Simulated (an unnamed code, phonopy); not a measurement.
## ScAl3: free energy at 300 K against volume, fitted and tested on a withheld row

System: ScAl3, 1 Sc and 3 Al in the cell, space group Pm-3m. From the study “Quasi-harmonic thermodynamics of ScAl3 (Pm-3m)”.

Method: DFT PBEsol, scalar-relativistic, plane waves, PAW; PAW set soft_1 (unnamed code). The q-mesh is coarse, and the expansion can converge slowly with it. C_P at room temperature is 92 % of the classical 3R an atom, so the stiffest modes are still partly frozen out. In this metal the study includes the electrons' free energy, which adds a term that grows with temperature, so the heat capacities need not level off at 3R.

Computed values, one withheld:

| volume (Å³/atom) | free energy at 300 K (meV/atom) |
| --- | --- |
| 16.87 | 4.25 |
| 17.124 | 3.22 |
| 17.375 | ? |
| 17.633 | 7.11 |
| 17.895 | 11.89 |

**Question.** What free energy at 300 K should the row at volume = 17.375 Å³/atom hold? Fit a suitable law to the other rows.

**Law.** Energy against volume follows the Birch–Murnaghan form, which is a polynomial in the Eulerian strain: second order (which fixes B′ at 4), a parabola in t = (V/17.375)^(−2/3) − 1. In symbols, E = c0 + c1 t + c2 t², with free energy at 300 K in meV/atom.

**Fit.** Least squares on 4 rows gives c0 = 4.1977, c1 = -198.365 and c2 = 10115.

| volume (Å³/atom) | t | computed | fit | computed − fit |
| --- | --- | --- | --- | --- |
| 16.87 | 0.019858 | 4.25 | 4.247 | 0.003 |
| 17.124 | 0.0097481 | 3.22 | 3.225 | -0.005 |
| 17.633 | -0.0097784 | 7.11 | 7.105 | 0.005 |
| 17.895 | -0.019467 | 11.89 | 11.893 | -0.003 |

The slope vanishes at t = 0.009805, so the minimum lies at V = 17.375 × (1 + t)^(−3/2) = 17.12 Å³/atom. There B = V d²E/dV² = (4/9)(1 + t)² (d²E/dt²) / V = 85.8 GPa.

**Prediction.** At volume = 17.375 Å³/atom, t = 0, so the law predicts 4.198 meV/atom. The computed value is 4.20 meV/atom, within one unit of its last digit of the prediction. The row lies between fitted rows, so this is an interpolation.

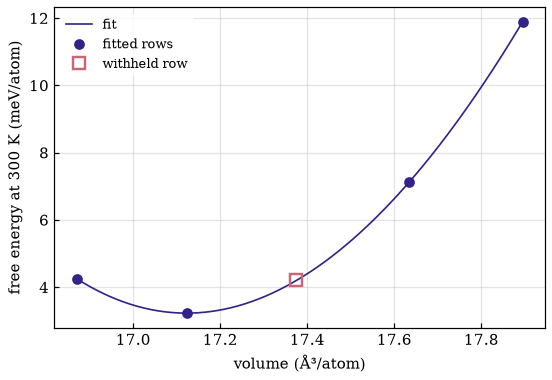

The rows, the fitted law and the withheld row.

Wall times in the study that this comes from, which may hold more runs than are used here (unnamed code, PBEsol, ScAl3, 4 atoms), all on 8 threads of Arm Neoverse V2, shared host:

| run | k-mesh | cutoff | q-mesh | runs | wall time |
| --- | --- | --- | --- | --- | --- |
| SCF | 4×4×4 | 420 eV | – | 1 | 0.3 s |
| cell relaxation | 10×10×10 | 420 eV | – | 2 | 1.8 s each |
| cell relaxation | 10×10×10 | 550 eV | – | 1 | 1.3 s |
| DFPT phonons and thermal expansion | 10×10×10 | 550 eV | 2×2×2 | 1 | 5.7 min |

[Hosts, paths, dates, database ids (printed as entryN), source tags and the programs' standing remarks are cut or masked in the printed files.]

[A step with changed settings may run another functional than the one named; its input shows which.]
